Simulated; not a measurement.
Run report: TaMoB₂, single-point calculation

The run: single-point calculation of TaMoB₂ (Amm2, 4 atoms in the cell). Method and program: DFT, PBEsol, plane waves, PAW, spin-orbit coupling.

The structure derives from a Materials Project entry. Figures and captions count atoms from 1; the log counts them from 0 in places.

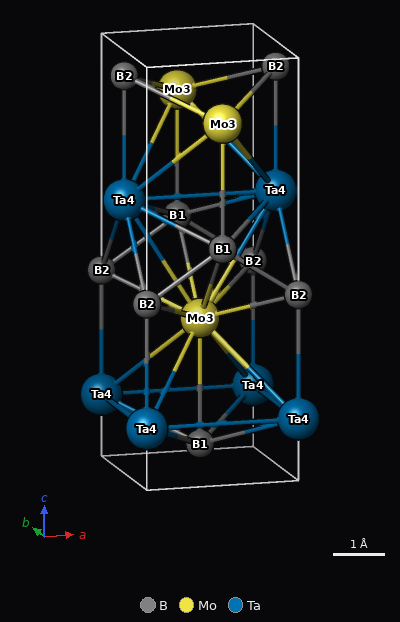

The input geometry (ball-and-stick view of the cell 2 times as large as that of the calculation, set on its symmetry axes, seen slightly off an axis; atoms are numbered from 1 in the order of the input).

### Input file
```yaml
crystal:
  lattice:
    - [3.1220469501, 0.0, 0.0]
    - [0.0, 1.6116044607, 4.2844538351]
    - [0.0, -1.6116044607, 4.2844538351]
  atoms:
    - { symbol: B, position: [0.5, 0.55863209, 0.55863209] }
    - { symbol: B, position: [0.0, 0.43971801, 0.43971801] }
    - { symbol: Mo, position: [0.5, 0.85565314, 0.85565314] }
    - { symbol: Ta, position: [0.0, 0.14599676, 0.14599676] }
basis:
  ecutwfc: 420
  ecutrho_ratio: 4
  xc_grid: 3
kpoints:
  mp_grid: { grid: [8, 8, 8] }
hamiltonian:
  xc: pbesol
scf:
  occupations: { method: gaussian, width: 0.05 }
output:
  forces: true
  stress: true
magnetization:
  noncollinear: true
  spin_orbit: true
```

Launch command:
```bash
dft run input.yaml --threads 8 --pin off --max-ram 15360MiB --backend cpu --events-out ev --progress --plain --runs-dir out
```

### Log
```
Engine: dft, x86_64-unknown-linux-gnu
Pseudopotentials: kind: paw_fr
Pseudopotential: B, paw_fr, valence charge 3, recommended cutoff 420 eV (normal), B.paw#standard-fr
Pseudopotential: Mo, paw_fr, valence charge 14, recommended cutoff 420 eV (normal), Mo.paw#standard-fr
Pseudopotential: Ta, paw_fr, valence charge 13, recommended cutoff 420 eV (normal), Ta.paw#standard-fr
Functional definition: PBEsol
  exchange = pbesol_x
  correlation = pbesol_c
non-collinear run that drives no moment, with spin-orbit: no starting moment large enough to seed its density (crystal.atoms[].spin), no starting occupations that ask for one, no magnetisation constraint and no magnetic field, so the semilocal B_xc is pinned to zero
Crystal: 4 atoms, lattice volume = 43.114 Å³
Basis set: ecut = 420 eV, 841 PW (Γ), exchange–correlation on 72×96×96 points (27 copies of the dense FFT grid, shifted against one another)
Bands: 42, of which v1, the nominal top of the filled ones, is band 33 counted from 1 (32 counted from 0)
Symmetry: 4 space group operations + 4 with time reversal
Magnetic group: BNS 38.188 (UNI 286), of the structure as read, at distance tolerance 3.5e-5 Å
k-points: 105 of 512 (time reversal used)
Projection manifold: j_resolved (fully-relativistic pseudo-atomic orbitals)
Non-local potential: B, projectors of the file, l = 0: 2, l = 1: 4, l = 2: 2
Non-local potential: Mo, projectors of the file, l = 0: 3, l = 1: 4, l = 2: 4, l = 3: 2
Non-local potential: Ta, projectors of the file, l = 0: 3, l = 1: 4, l = 2: 4, l = 3: 2
PAW form: soft (Blöchl's): semilocal exchange-correlation on the pseudo side does not see the compensation charge
PAW frozen core: B, regenerated for the run's functional, and the local potential with it (the file was generated under x = pbe(κ = 0.804, μ = 0.2195149727645171), c = pbe(β = 0.06672455060314922))
PAW frozen core: Mo, regenerated for the run's functional, and the local potential with it (the file was generated under x = pbe(κ = 0.804, μ = 0.2195149727645171), c = pbe(β = 0.06672455060314922))
PAW frozen core: Ta, regenerated for the run's functional, and the local potential with it (the file was generated under x = pbe(κ = 0.804, μ = 0.2195149727645171), c = pbe(β = 0.06672455060314922))
PAW one-centre angular grid: B, 110 points (default); XC on 64 Gauss nodes
PAW one-centre angular grid: Mo, 590 points (default); XC on 64 Gauss nodes
PAW one-centre angular grid: Ta, 590 points (default); XC on 64 Gauss nodes
Initial density: superposition of atomic densities (chi_scale 0.1, normalization cell, long waves kept (reshape's long-wave potential 0.00 eV rms))
Initial wavefunctions: pseudopotential atomic-orbital guess
Functional: x = pbesol(κ = 0.804, μ = 0.12345679012345678), c = pbesol(β = 0.046)
SCF iter   1: F=—  HF=-15041.425808 eV  |F-HF|=—  |Δ(HF+E_count)|=         —  Δρ=1.74e-1  dr2=2.96e1  dr2_m=0.00e0 (ungated)  ethr=3.10e-3  |M|=0.00e0 ∫|m|=0.00e0 μB  |m|>n=0.0e0 m-floor=0.0e0 τ_xc=0.0e0  β_m=0.30  ⟨swp⟩=5.5  Hψ=21180  notcnv=0  defer=21
preconditioner: auto → Kerker (q_TF=auto, 2.609 Å⁻¹)  [metal: Δε(μ)=0.014 eV  Ē_g=8.225 eV  σ=0.050 eV  W_gap=0.16  n_scr=12 (ndim 8)  ℏωp=23.3 eV  f_vac=0.000  D(μ)=1.75/eV (n_scr^D=12)]
spin=Noncollinear: Kerker preconditioning applied to the charge; magnetization (m_x, m_y, m_z) channels mix plain (no charge-response kernel on spin).
SCF iter   2: F=—  HF=-15037.124898 eV  |F-HF|=—  |Δ(HF+E_count)|=    4.30e0  Δρ=9.64e-2  dr2=8.72e0  dr2_m=0.00e0 (ungated)  ethr=3.10e-3  |M|=0.00e0 ∫|m|=0.00e0 μB  |m|>n=0.0e0 m-floor=0.0e0 τ_xc=0.0e0  β_m=0.47  ⟨swp⟩=3.1  Hψ=9611  notcnv=0  defer=302
SCF iter   3: F=—  HF=-15035.505828 eV  |F-HF|=—  |Δ(HF+E_count)|=    1.62e0  Δρ=2.72e-2  dr2=3.75e-1  dr2_m=0.00e0 (ungated)  ethr=3.10e-3  |M|=0.00e0 ∫|m|=0.00e0 μB  |m|>n=0.0e0 m-floor=0.0e0 τ_xc=0.0e0  β_m=0.74  ⟨swp⟩=4.1  Hψ=11043  notcnv=0  defer=316
SCF iter   4: F=—  HF=-15035.521146 eV  |F-HF|=—  |Δ(HF+E_count)|=   1.53e-2  Δρ=2.14e-2  dr2=4.09e-1  dr2_m=0.00e0 (ungated)  ethr=1.14e-3  |M|=0.00e0 ∫|m|=0.00e0 μB  |m|>n=0.0e0 m-floor=0.0e0 τ_xc=0.0e0  β_m=0.63  ⟨swp⟩=3.3  Hψ=9065  notcnv=0  defer=326
SCF iter   5: F=—  HF=-15035.467808 eV  |F-HF|=—  |Δ(HF+E_count)|=   5.33e-2  Δρ=1.05e-2  dr2=9.68e-2  dr2_m=0.00e0 (ungated)  ethr=1.14e-3  |M|=0.00e0 ∫|m|=0.00e0 μB  |m|>n=0.0e0 m-floor=0.0e0 τ_xc=0.0e0  β_m=0.81  ⟨swp⟩=2.1  Hψ=4912  notcnv=0  defer=326
SCF iter   6: F=—  HF=-15035.453160 eV  |F-HF|=—  |Δ(HF+E_count)|=   1.46e-2  Δρ=2.77e-3  dr2=6.43e-3  dr2_m=0.00e0 (ungated)  ethr=2.93e-4  |M|=0.00e0 ∫|m|=0.00e0 μB  |m|>n=0.0e0 m-floor=0.0e0 τ_xc=0.0e0  β_m=0.91  ⟨swp⟩=2.2  Hψ=5595  notcnv=0  defer=325
SCF iter   7: F=—  HF=-15035.452194 eV  |F-HF|=—  |Δ(HF+E_count)|=   9.65e-4  Δρ=4.90e-4  dr2=2.00e-4  dr2_m=0.00e0 (ungated)  ethr=1.95e-5  |M|=0.00e0 ∫|m|=0.00e0 μB  |m|>n=0.0e0 m-floor=0.0e0 τ_xc=0.0e0  β_m=0.95  ⟨swp⟩=2.0  Hψ=5318  notcnv=0  defer=325
SCF iter   8: F=—  HF=-15035.452170 eV  |F-HF|=—  |Δ(HF+E_count)|=   2.38e-5  Δρ=3.58e-5  dr2=7.37e-7  dr2_m=0.00e0 (ungated)  ethr=6.07e-7  |M|=0.00e0 ∫|m|=0.00e0 μB  |m|>n=0.0e0 m-floor=0.0e0 τ_xc=0.0e0  β_m=0.98  ⟨swp⟩=2.0  Hψ=5541  notcnv=0  defer=325
SCF iter   9: F=—  HF=-15035.452171 eV  |F-HF|=—  |Δ(HF+E_count)|=   1.19e-7  Δρ=6.78e-6  dr2=2.38e-8  dr2_m=0.00e0 (ungated)  ethr=3.03e-10  |M|=0.00e0 ∫|m|=0.00e0 μB  |m|>n=0.0e0 m-floor=0.0e0 τ_xc=0.0e0  β_m=0.99  ⟨swp⟩=12.8  Hψ=22357  notcnv=0
SCF iter  10: F=-15035.452171 eV  HF=-15035.452171 eV  |F-HF|=2.82e-10  |Δ(HF+E_count)|=   5.44e-9  Δρ=1.09e-6  dr2=4.01e-10  dr2_m=0.00e0 (ungated)  ethr=7.20e-11  |M|=0.00e0 ∫|m|=0.00e0 μB  |m|>n=0.0e0 m-floor=0.0e0 τ_xc=0.0e0  ⟨swp⟩=2.0  Hψ=12120  notcnv=0
SCF 1 converged in 10 iterations: F = -15035.452171 eV  dr2 = 4.01e-10
  greatest PAW one-centre occupation: 1.000 electrons in one spin orbital (limit 2), on the Ta atom at site 3 (counted from 0), in its partial waves of l = 0
```

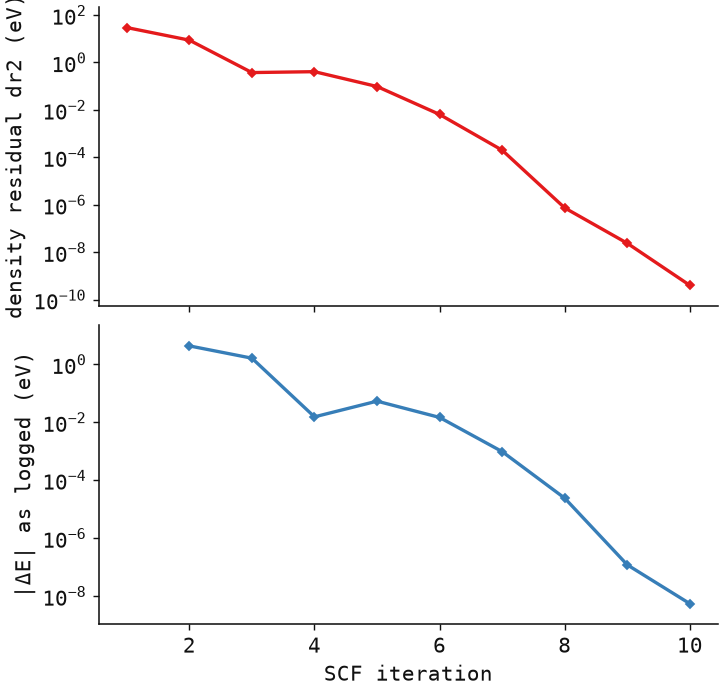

Convergence of the self-consistent field: density residual dr2 and size of the energy change against the SCF iteration. The residual falls almost steadily, with no more than small rises.

```
SCF converged after 10 iterations
Magnetization: |M| = 0.0000 μB,  M = (+0.0000, +0.0000, +0.0000) μB
Absolute magnetization: 0.0000 μB (∫|m|)
  site 0: m = (+0.0000, +0.0000, +0.0000) μB, |m| = 0.0000 μB  (R = 0.77 Å)
  site 1: m = (+0.0000, +0.0000, +0.0000) μB, |m| = 0.0000 μB  (R = 0.77 Å)
  site 2: m = (+0.0000, +0.0000, +0.0000) μB, |m| = 0.0000 μB  (R = 0.97 Å)
  site 3: m = (+0.0000, +0.0000, +0.0000) μB, |m| = 0.0000 μB  (R = 0.98 Å)
Free energy (F): -15035.452171 eV
Harris-Foulkes:  -15035.452171 eV  (|F-HF|=2.82e-10)
Internal energy: -15035.449929 eV  (E = F + TS)
E sigma→0 (E₀):  -15035.451050 eV
Entropy (-TS):   -0.002242 eV (-0.560 meV/atom)
Fermi energy:    19.537919 eV
--- Per-component energies (eV) ---
  E_band       = -118.568627
  E_kinetic    = 908.359726
  E_local      = -1397.458202  (includes V_loc(G=0)·N_el)
  E_nonlocal   = 179.862919
  E_hartree    = 484.377175
  E_xc         = -466.069468
  E_vxc        = -512.232299  (∫ρ·V_xc dr)
  E_paw        = -11587.562975  (= ΣΔE_a)
  E_vpaw       = -265.855454  (= ΣTr[D̂ρ^β])
  E_aug_tail   = 0.000190  (compensation charges beyond the density's cutoff)
  E_ewald      = -3157.417443
  E_core_change = 0.458149  (= ΣΔE_core)
  E_smearing   = -0.002242  (= −TS)
  E_closure    = 0.000000  (closes the sum)
  Σ components = -15035.452171   (vs F -15035.452171, Δ=0.00e0)
--- Forces (eV/Å), atoms counted from 1 ---
  atom   1  B     -0.00000000     0.00000000     0.03553562
  atom   2  B      0.00000000    -0.00000000    -0.04880385
  atom   3  Mo    -0.00000000     0.00000000    -0.02267245
  atom   4  Ta     0.00000000    -0.00000000     0.03593489
  max |Σ_I F_I| component: 5.80e-6 eV/Å
--- Stress (GPa, compression-positive) ---
       -4.856468       0.000000       0.000000
        0.000000      -4.197835       0.000000
        0.000000       0.000000      -4.923491
  P = ⅓ Tr σ = -4.6593 GPa (-46.593 kbar)
```

### Results in brief

```csv
quantity,value
outcome,converged
space group (tolerance 0.01 Å),Amm2 (38)
electrons treated,33
free energy,−15035.4522 eV
Fermi energy,19.538 eV
net moment of the cell,0.00 μB
integrated absolute moment,0.00 μB
pressure,−4.66 GPa
largest force (length of the vector),0.049 eV/Å
hardware,"8 threads of AMD EPYC (Zen 3), 32 GiB of memory available, shared host"
wall time,7.4 s (CPU time 53 s)
peak memory,0.95 GiB
```

### Notes

Settings chosen away from the usual ones: basis.xc_grid = 3.
